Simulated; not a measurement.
## Single-point calculation, with input and output: C3H3FSZn

- system: C3H3FSZn, SMILES [F][Zn][C]1=CCS1
- method: RKS B2PLYP/def2-TZVP

The geometry was changed on purpose from one at this level: PBE0-D4/def2-TZVP. Figures and captions count atoms from 1; the log counts them from 0 in places.

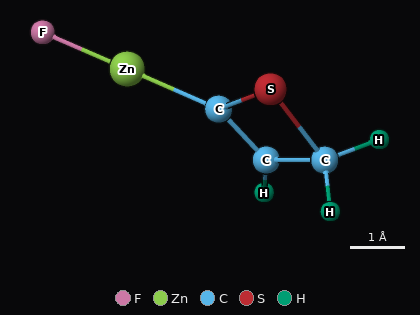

The input geometry (ball-and-stick view, seen at a tilt). Sticks mark near contacts.

## Input file
```yaml
crystal:
  periodic: [false, false, false]
  atoms:
    - {symbol: F, position_ang: [3.309902, -2.889673, -0.575025]}
    - {symbol: Zn, position_ang: [1.988215, -1.664133, -0.236718]}
    - {symbol: C, position_ang: [0.552143, -0.340096, 0.117361]}
    - {symbol: C, position_ang: [-0.604116, 0.068440, -0.582875]}
    - {symbol: C, position_ang: [-1.174799, 1.153591, 0.395251]}
    - {symbol: S, position_ang: [0.315559, 0.811179, 1.573107]}
    - {symbol: H, position_ang: [-1.026800, -0.277751, -1.581275]}
    - {symbol: H, position_ang: [-1.179257, 2.230923, 0.003477]}
    - {symbol: H, position_ang: [-2.180849, 0.907520, 0.886697]}
basis:
  gaussian: {orbitals: def2-TZVP}
hamiltonian: {xc: {name: B2PLYP}}
output: {forces: true}
```

Hardware: 4 threads of Arm Neoverse V2, 23 GiB of memory available, shared host.

Launch command:
```bash
dft run in.yaml --threads 4 --pin off --events-out ev --progress --plain --max-ram 10444MiB
```

## Output
```
Functional definition: B2PLYP
  name "B2PLYP"
  cite "Grimme, J. Chem. Phys. 124, 034108 (2006) doi:10.1063/1.2148954"
  cite "Becke, Phys. Rev. A 38, 3098 (1988) doi:10.1103/PhysRevA.38.3098"
  cite "Lee, Yang & Parr, Phys. Rev. B 37, 785 (1988) doi:10.1103/PhysRevB.37.785"
  parameter a = 0.53
  parameter c = 0.27
  exchange = (1 - a)*b88_x + a*exact_x
  correlation = (1 - c)*lyp_c + c*(mp2_os + mp2_ss)
1590 factors; integrals over basis functions are off by at most 1.1e-3 eV
mean field evaluation 1: about -65098.4384 eV, gradient 6.0e1 eV
mean field evaluation 2: about -65098.6749 eV, gradient 6.0e1 eV
mean field evaluation 4: about -65105.7104 eV, gradient 7.8e0 eV
mean field evaluation 8: about -65105.8170 eV, gradient 9.4e-1 eV
mean field evaluation 16: about -65105.8191 eV, gradient 3.0e-3 eV
mean field -65105.81911109 eV, -2392.5947220234 hartree, gradient 7.1e-6 eV, S^2 0.000000; 0 other end points of the search recorded, 0 dependent functions left out
14 core orbitals not correlated: weight in the atoms' cores, before any rotation towards them, 1.000 or more for the frozen orbitals, at most 0.000 for the correlated occupied ones
reference -65105.81929214 eV, -2392.5947286769 hartree; 24, 24 occupied and 189, 189 virtual orbitals, 1590 factors
second order -51.56338297 eV of doubles, -0.00000000 eV of singles
the calculation of the forces begins
Total energy: -65119.74140554 eV, -2393.1063569077 hartree
Atom 0 at     3.309902    -2.889673    -0.575025 Å, force    -1.108560     1.027434     0.283934 eV/Å
Atom 1 at     1.988215    -1.664133    -0.236718 Å, force     0.211128    -0.195234    -0.056253 eV/Å
Atom 2 at     0.552143    -0.340096     0.117361 Å, force    -1.803291     0.882529    -0.725131 eV/Å
Atom 3 at    -0.604116     0.068440    -0.582875 Å, force     1.183594    -0.120607     1.162006 eV/Å
Atom 4 at    -1.174799     1.153591     0.395251 Å, force    -0.023368    -0.224440    -0.358977 eV/Å
Atom 5 at     0.315559     0.811179     1.573107 Å, force    -0.701062    -0.603450    -1.698869 eV/Å
Atom 6 at    -1.026800    -0.277751    -1.581275 Å, force     0.649511     0.513928     1.507581 eV/Å
Atom 7 at    -1.179257     2.230923     0.003477 Å, force     0.082464    -1.583315     0.572240 eV/Å
Atom 8 at    -2.180849     0.907520     0.886697 Å, force     1.509584     0.303155    -0.686531 eV/Å
Dipole moment:    -0.594542     0.350096    -0.149099 e Å
```

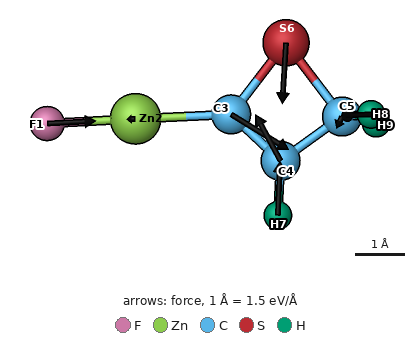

Forces on the atoms as black arrows (ball-and-stick view, seen on its broad side; atoms are numbered from 1 in the order of the input). The largest act on C3 (2.13 eV/Å); S6 (1.93 eV/Å); H7 (1.72 eV/Å); H8, H9 (1.69 eV/Å), among others. The geometry is not a stationary point of this energy.

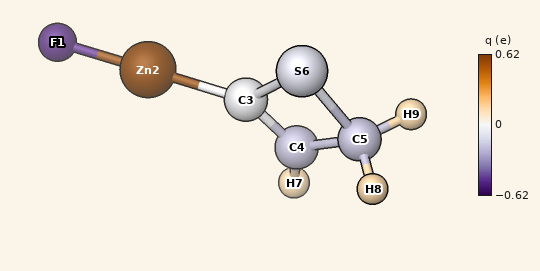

Mulliken charges, as the colour of each atom (ball-and-stick view, seen at a tilt; atoms are numbered from 1 in the order of the input; Mulliken charges depend strongly on the basis). By element: F −0.50, Zn +0.59, C −0.20 to −0.04, S −0.08 and H +0.14 e.

## Summary

| quantity | value |
| --- | --- |
| outcome | converged |
| total energy | −65119.7414 eV |
| mean-field energy | −65105.8193 eV |
| SCF solution under orbital rotations | stable |
| largest force (length of the vector) | 2.135 eV/Å |
| dipole moment | 3.39 D |
| wall time | 14 s (CPU time 51 s) |
| peak memory | 0.8 GiB |
